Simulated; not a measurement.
# Diamond: how far functionals differ on the gap

Diamond (C) (space group Fd3̄m, No. 227); a = 3.567 Å. Every run used the same cell, in the unnamed code. The cell is the measured one.

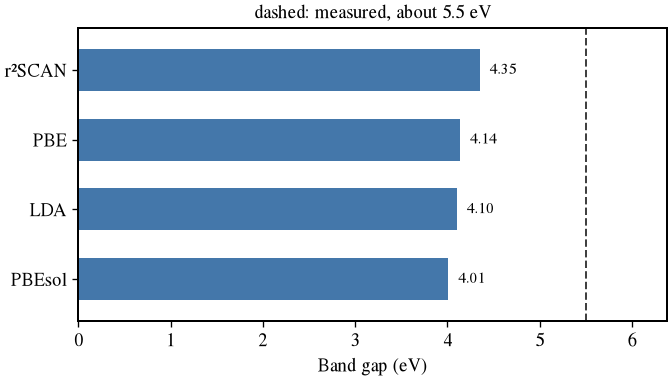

PBEsol gives the smallest gap, 4.01 eV, and r²SCAN the largest, 4.35 eV. Beside the measured gap of about 5.5 eV, PBEsol lies 27 % too low and r²SCAN 21 % too low. All place the valence top at Γ and the conduction bottom between Γ and X.

Values given without a source come from calculations.

Measured cost of this study's runs, whether or not they are used above (PBE, C, 2 atoms), all on 4 threads of Arm Neoverse V1, shared host:

| program | run | k-mesh | cutoff | dense mesh | runs | wall time |
| --- | --- | --- | --- | --- | --- | --- |
| unnamed code | SCF | 8×8×8 | 420 eV | – | 1 | 0.79 s |
| unnamed code | SCF | 12×12×12 | 420 eV | – | 2 | 0.34 to 0.46 s each |
| unnamed code | SCF, dense-mesh levels and bands, from a saved state | 12×12×12 | 420 eV | 24×24×24 | 2 | 0.96 to 1 s each |
| unnamed code | SCF and states at listed k-points, from a saved state | 12×12×12 | 420 eV | – | 6 | 0.41 to 0.52 s each |
| BoltzTraP2 | BoltzTraP2 interpolation and integration | – | – | 24×24×24 | 1 | 11 s |
| unnamed code | SCF and states at listed k-points | 8×8×8 | 420 eV | – | 8 | 0.29 to 0.41 s each |
| unnamed code | relaxation of atoms and states at listed k-points | 8×8×8 | 420 eV | – | 4 | 0.86 to 1 s each |
| unnamed code | cell relaxation | 12×12×12 | 420 eV | – | 1 | 1.5 s |
| unnamed code | SCF | 12×12×12 | 1115.7 eV | – | 1 | 0.64 s |
| unnamed code | SCF, dense-mesh levels and bands, from a saved state | 12×12×12 | 1115.7 eV | 24×24×24 | 1 | 2.1 s |
| unnamed code | SCF and states at listed k-points, from a saved state | 12×12×12 | 1115.7 eV | – | 3 | 0.62 to 0.92 s each |
